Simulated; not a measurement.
# TaRu: shifting one sublattice

Aim: for TaRu, measure how stiffly every Ta atom is held.

Method: DFT PBE, scalar-relativistic, plane waves, PAW.

**1. The starting structure**

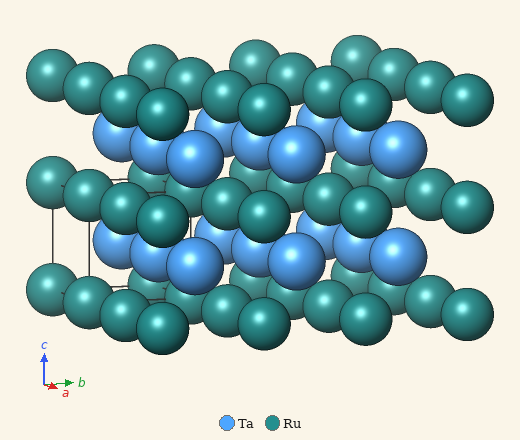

The starting structure, seen slightly off an axis (tantalum blue, ruthenium teal). 3×3×2 cells are drawn. Atoms on the faces are drawn again on the opposite ones.

As a file:

```cif
data_structure
_symmetry_space_group_name_H-M 'P 1'
_symmetry_Int_Tables_number 1
_cell_length_a 3.1870
_cell_length_b 3.1870
_cell_length_c 3.1870
_cell_angle_alpha 90.000
_cell_angle_beta 90.000
_cell_angle_gamma 90.000
_cell_volume 32.37
loop_
_atom_site_label
_atom_site_type_symbol
_atom_site_fract_x
_atom_site_fract_y
_atom_site_fract_z
_atom_site_occupancy
Ta1 Ta 0.50000 0.50000 0.50000 1
Ru1 Ru 0.00000 0.00000 0.00000 1
```

Source of the structure: the Crystallography Open Database.

**2. Probe: one point at the start**

input.yaml reads:

```yaml
crystal:
  lattice:
    - [3.187, 0.0, 0.0]
    - [0.0, 3.187, 0.0]
    - [0.0, 0.0, 3.187]
  atoms:
    - { symbol: Ta, position: [0.5, 0.5, 0.5] }
    - { symbol: Ru, position: [0.0, 0.0, 0.0] }
basis:
  ecutwfc: 350.0
kpoints:
  mp_grid: { grid: [6, 6, 6] }
hamiltonian:
  xc: pbe
scf:
  occupations: { method: gaussian, width: 0.1 }
output:
  forces: true
  stress: true
  eigenvalues: true
```

Command:

```sh
$ dft run input.yaml --threads 1 --pin off --max-ram 2560MiB --backend cpu --events-out ev --progress --plain --runs-dir out
```

Standard output (excerpt; [...] marks lines left out):

```text
Warning: basis.ecutwfc = 350 eV is below the records' recommended 420 eV, and the density's cutoff is lower with it unless basis.ecutrho_ratio is high enough to keep the records' density cutoff: compare with a run at a higher cutoff
Warning: RAYON_NUM_THREADS=1 ignored (pool sized by the plan → 1); use --threads N
[...]
Pseudopotentials: kind: paw
Pseudopotential: Ta, paw, valence charge 13, recommended cutoff 420 eV (normal), Ta.paw
Pseudopotential: Ru, paw, valence charge 16, recommended cutoff 420 eV (normal), Ru.paw
Functional definition: PBE
[...]
Crystal: 2 atoms, lattice volume = 32.370 Å³
Basis set: ecut = 350 eV, 461 PW (Γ), exchange–correlation on 40×40×40 points (8 copies of the dense FFT grid, shifted against one another)
Bands: 19, of which v1, the nominal top of the filled ones, is band 15 counted from 1 (14 counted from 0)
Symmetry: 48 space group operations
Space group: Pm-3m (ITA 221), of the structure as read, at distance tolerance 3.2e-5 Å
k-points: 20 of 216
[...]
SCF iter   1: F=—  HF=-15811.481679 eV  |F-HF|=—  |Δ(HF+E_count)|=         —  Δρ=3.90e-3  dr2=1.57e-3  ethr=1.77e-3  ⟨swp⟩=5.0  Hψ=1553  notcnv=0
[...]
SCF iter   6: F=-15811.482202 eV  HF=-15811.482202 eV  |F-HF|=4.67e-9  |Δ(HF+E_count)|=   4.08e-8  Δρ=7.47e-6  dr2=6.75e-9  ethr=3.45e-10  ⟨swp⟩=4.5  Hψ=1190  notcnv=0
[...]
SCF converged after 6 iterations
Free energy (F): -15811.482202 eV
[...]
E sigma→0 (E₀):  -15811.473091 eV
Entropy (-TS):   -0.018221 eV (-9.111 meV/atom)
Fermi energy:    21.052475 eV
[...]
--- Forces (eV/Å), atoms counted from 1 ---
  atom   1  Ta     0.00000000     0.00000000     0.00000000
  atom   2  Ru    -0.00000000    -0.00000000    -0.00000000
[...]
--- Stress (GPa, compression-positive) ---
       -3.078705       0.000000       0.000000
        0.000000      -3.078705       0.000000
        0.000000       0.000000      -3.078705
  P = ⅓ Tr σ = -3.0787 GPa (-30.787 kbar)
--- Band table (eV; the first three rows and the last of 20) ---
  k-point 0: bands = ["-52.0716", "-47.5585", "-22.0489", "-22.0489", "-22.0489", "-13.9083", "-13.9083", "-13.9083", "12.3218", "15.2900", "15.2900", "18.7522", "18.7522", "18.7522", "22.0811", "22.0811", "25.0837", "25.0837", "25.0837"]
[...]
```

Wall time 0.8 s (1 thread of Intel Xeon at 2.70GHz, shared host); peak memory 0.3 GiB.

The cell is taken as given, not relaxed at this level.

**3. The undisturbed cell**

input.yaml, as its differences from that of step 2:

```diff
@@ -11,3 +11,3 @@
 kpoints:
-  mp_grid: { grid: [6, 6, 6] }
+  mp_grid: { grid: [16, 16, 16] }
 hamiltonian:
@@ -15,3 +15,3 @@
 scf:
-  occupations: { method: gaussian, width: 0.1 }
+  occupations: { method: gaussian, width: 0.15 }
 output:
```

Command:

```sh
$ dft run input.yaml --threads 1 --pin off --max-ram 2560MiB --backend cpu --events-out ev --progress --plain --runs-dir out
```

Standard output (excerpt; [...] marks lines left out):

```text
Warning: basis.ecutwfc = 350 eV is below the records' recommended 420 eV, and the density's cutoff is lower with it unless basis.ecutrho_ratio is high enough to keep the records' density cutoff: compare with a run at a higher cutoff
Warning: RAYON_NUM_THREADS=1 ignored (pool sized by the plan → 1); use --threads N
[...]
[... 4 set-up lines as earlier in the session ...]
[...]
Crystal: 2 atoms, lattice volume = 32.370 Å³
Basis set: ecut = 350 eV, 461 PW (Γ), exchange–correlation on 40×40×40 points (8 copies of the dense FFT grid, shifted against one another)
Bands: 19, of which v1, the nominal top of the filled ones, is band 15 counted from 1 (14 counted from 0)
[... 2 set-up lines as earlier in the session ...]
k-points: 165 of 4096
[...]
SCF iter   1: F=—  HF=-15811.485908 eV  |F-HF|=—  |Δ(HF+E_count)|=         —  Δρ=2.70e-3  dr2=1.09e-3  ethr=1.77e-3  ⟨swp⟩=5.0  Hψ=12545  notcnv=0
[...]
SCF iter   6: F=-15811.486622 eV  HF=-15811.486622 eV  |F-HF|=2.82e-9  |Δ(HF+E_count)|=   1.37e-8  Δρ=3.56e-6  dr2=3.81e-9  ethr=1.27e-10  ⟨swp⟩=2.2  Hψ=11510  notcnv=0
[...]
SCF converged after 6 iterations
Free energy (F): -15811.486622 eV
[...]
E sigma→0 (E₀):  -15811.467973 eV
Entropy (-TS):   -0.037300 eV (-18.650 meV/atom)
Fermi energy:    21.110791 eV
[...]
--- Forces (eV/Å), atoms counted from 1 ---
  atom   1  Ta     0.00000000    -0.00000000     0.00000000
  atom   2  Ru    -0.00000000    -0.00000000     0.00000000
[...]
--- Stress (GPa, compression-positive) ---
       -2.996094       0.000000       0.000000
        0.000000      -2.996094       0.000000
        0.000000       0.000000      -2.996094
  P = ⅓ Tr σ = -2.9961 GPa (-29.961 kbar)
--- Band table (eV; the first three rows and the last of 165) ---
  k-point 0: bands = ["-52.0586", "-47.5600", "-22.0364", "-22.0364", "-22.0364", "-13.9103", "-13.9103", "-13.9103", "12.3220", "15.2938", "15.2938", "18.7582", "18.7582", "18.7582", "22.0843", "22.0843", "25.0840", "25.0840", "25.0840"]
[...]
```

It took 3.4 s on 1 thread of Intel Xeon at 2.70GHz, shared host; peak memory 0.38 GiB.

Reference values: F = -15811.4866 eV; pressure -3.00 GPa; largest force 0.000 eV/Å; gap on the mesh none (metal).

**4. Next: shifting one sublattice**

Every Ta atom is moved by x along the Cartesian unit vector (0.000, 0.000, 1.000); the cell and all other atoms stay fixed. Forces below are components along that vector, summed over the moved atoms.

**5. Point x = -0.100 Å**

input.yaml, as its differences from that of step 3:

```diff
@@ -6,3 +6,3 @@
   atoms:
-    - { symbol: Ta, position: [0.5, 0.5, 0.5] }
+    - { symbol: Ta, position: [0.5, 0.5, 0.468622529] }
     - { symbol: Ru, position: [0.0, 0.0, 0.0] }
```

Command:

```sh
$ dft run input.yaml --threads 1 --pin off --max-ram 2560MiB --backend cpu --events-out ev --progress --plain --runs-dir out
```

Standard output (excerpt; [...] marks lines left out):

```text
Warning: basis.ecutwfc = 350 eV is below the records' recommended 420 eV, and the density's cutoff is lower with it unless basis.ecutrho_ratio is high enough to keep the records' density cutoff: compare with a run at a higher cutoff
Warning: RAYON_NUM_THREADS=1 ignored (pool sized by the plan → 1); use --threads N
[...]
[... 4 set-up lines as earlier in the session ...]
[...]
Crystal: 2 atoms, lattice volume = 32.370 Å³
Basis set: ecut = 350 eV, 461 PW (Γ), exchange–correlation on 40×40×40 points (8 copies of the dense FFT grid, shifted against one another)
Bands: 19, of which v1, the nominal top of the filled ones, is band 15 counted from 1 (14 counted from 0)
Symmetry: 8 space group operations
Space group: P4mm (ITA 99), of the structure as read, at distance tolerance 3.2e-5 Å
k-points: 405 of 4096 (time reversal used)
[...]
SCF iter   1: F=—  HF=-15811.465347 eV  |F-HF|=—  |Δ(HF+E_count)|=         —  Δρ=2.83e-3  dr2=9.27e-4  ethr=1.77e-3  ⟨swp⟩=5.0  Hψ=30739  notcnv=0
[...]
SCF iter   6: F=-15811.466155 eV  HF=-15811.466155 eV  |F-HF|=2.40e-8  |Δ(HF+E_count)|=   1.28e-7  Δρ=1.56e-5  dr2=3.56e-8  ethr=3.45e-10  ⟨swp⟩=3.0  Hψ=31213  notcnv=0
[...]
SCF converged after 6 iterations
Free energy (F): -15811.466155 eV
[...]
E sigma→0 (E₀):  -15811.447885 eV
Entropy (-TS):   -0.036541 eV (-18.270 meV/atom)
Fermi energy:    21.093729 eV
[...]
--- Forces (eV/Å), atoms counted from 1 ---
  atom   1  Ta    -0.00000000     0.00000000     0.41829590
  atom   2  Ru     0.00000000     0.00000000    -0.41836473
[...]
--- Stress (GPa, compression-positive) ---
       -2.032490       0.000000      -0.000000
        0.000000      -2.032490       0.000000
       -0.000000       0.000000      -2.893752
  P = ⅓ Tr σ = -2.3196 GPa (-23.196 kbar)
--- Band table (eV; the first three rows and the last of 405) ---
  k-point 0: bands = ["-52.0657", "-47.5401", "-22.0487", "-22.0487", "-22.0376", "-13.8985", "-13.8923", "-13.8923", "12.3274", "15.2650", "15.3171", "18.7143", "18.7762", "18.7762", "21.9856", "22.1166", "25.0347", "25.0347", "25.1224"]
[...]
```

It took 14 s on 1 thread of Intel Xeon at 2.70GHz, shared host; peak memory 0.5 GiB.

**6. Point x = 0.075 Å**

input.yaml, as its differences from that of step 5:

```diff
@@ -6,3 +6,3 @@
   atoms:
-    - { symbol: Ta, position: [0.5, 0.5, 0.468622529] }
+    - { symbol: Ta, position: [0.5, 0.5, 0.5235331032] }
     - { symbol: Ru, position: [0.0, 0.0, 0.0] }
```

Command:

```sh
$ dft run input.yaml --threads 1 --pin off --max-ram 2560MiB --backend cpu --events-out ev --progress --plain --runs-dir out
```

Standard output (excerpt; [...] marks lines left out):

```text
[...]
SCF converged after 6 iterations
Free energy (F): -15811.475217 eV
[...]
E sigma→0 (E₀):  -15811.456776 eV
Entropy (-TS):   -0.036883 eV (-18.441 meV/atom)
Fermi energy:    21.101006 eV
[...]
--- Forces (eV/Å), atoms counted from 1 ---
  atom   1  Ta     0.00000000     0.00000000    -0.30762946
  atom   2  Ru    -0.00000000     0.00000000     0.30770728
[...]
--- Stress (GPa, compression-positive) ---
       -2.451430       0.000000      -0.000000
        0.000000      -2.451430       0.000000
       -0.000000       0.000000      -2.942988
  P = ⅓ Tr σ = -2.6153 GPa (-26.153 kbar)
--- Band table (eV; the first three rows and the last of 405) ---
  k-point 0: bands = ["-52.0627", "-47.5487", "-22.0435", "-22.0435", "-22.0371", "-13.9036", "-13.9000", "-13.9000", "12.3250", "15.2776", "15.3069", "18.7334", "18.7684", "18.7684", "22.0283", "22.1025", "25.0562", "25.0562", "25.1057"]
[...]
```

It took 14 s on 1 thread of Intel Xeon at 2.70GHz, shared host; peak memory 0.5 GiB.

**7. x = -0.050 Å**

input.yaml, as its differences from that of step 6:

```diff
@@ -6,3 +6,3 @@
   atoms:
-    - { symbol: Ta, position: [0.5, 0.5, 0.5235331032] }
+    - { symbol: Ta, position: [0.5, 0.5, 0.4843112645] }
     - { symbol: Ru, position: [0.0, 0.0, 0.0] }
```

Command:

```sh
$ dft run input.yaml --threads 1 --pin off --max-ram 2560MiB --backend cpu --events-out ev --progress --plain --runs-dir out
```

Standard output (excerpt; [...] marks lines left out):

```text
Warning: basis.ecutwfc = 350 eV is below the records' recommended 420 eV, and the density's cutoff is lower with it unless basis.ecutrho_ratio is high enough to keep the records' density cutoff: compare with a run at a higher cutoff
Warning: RAYON_NUM_THREADS=1 ignored (pool sized by the plan → 1); use --threads N
[...]
[... 4 set-up lines as earlier in the session ...]
[...]
Crystal: 2 atoms, lattice volume = 32.370 Å³
Basis set: ecut = 350 eV, 461 PW (Γ), exchange–correlation on 40×40×40 points (8 copies of the dense FFT grid, shifted against one another)
Bands: 19, of which v1, the nominal top of the filled ones, is band 15 counted from 1 (14 counted from 0)
[... 2 set-up lines as earlier in the session ...]
k-points: 405 of 4096 (time reversal used)
[...]
SCF iter   1: F=—  HF=-15811.480808 eV  |F-HF|=—  |Δ(HF+E_count)|=         —  Δρ=2.66e-3  dr2=8.38e-4  ethr=1.77e-3  ⟨swp⟩=5.0  Hψ=30724  notcnv=0
[...]
SCF iter   6: F=-15811.481585 eV  HF=-15811.481585 eV  |F-HF|=5.30e-9  |Δ(HF+E_count)|=   1.27e-7  Δρ=9.73e-6  dr2=1.10e-8  ethr=3.45e-10  ⟨swp⟩=4.6  Hψ=27044  notcnv=0
[...]
SCF converged after 6 iterations
Free energy (F): -15811.481585 eV
[...]
E sigma→0 (E₀):  -15811.463023 eV
Entropy (-TS):   -0.037124 eV (-18.562 meV/atom)
Fermi energy:    21.106357 eV
[...]
--- Forces (eV/Å), atoms counted from 1 ---
  atom   1  Ta    -0.00000000     0.00000000     0.20243629
  atom   2  Ru     0.00000000     0.00000000    -0.20250327
[...]
--- Stress (GPa, compression-positive) ---
       -2.753417       0.000000       0.000000
        0.000000      -2.753417       0.000000
        0.000000       0.000000      -2.974226
  P = ⅓ Tr σ = -2.8270 GPa (-28.270 kbar)
--- Band table (eV; the first three rows and the last of 405) ---
  k-point 0: bands = ["-52.0605", "-47.5550", "-22.0396", "-22.0396", "-22.0367", "-13.9074", "-13.9057", "-13.9057", "12.3234", "15.2866", "15.2996", "18.7472", "18.7627", "18.7627", "22.0592", "22.0924", "25.0716", "25.0716", "25.0937"]
[...]
```

Wall time 12 s (1 thread of Intel Xeon at 2.70GHz, shared host); peak memory 0.5 GiB.

[end of part 1 of 2]
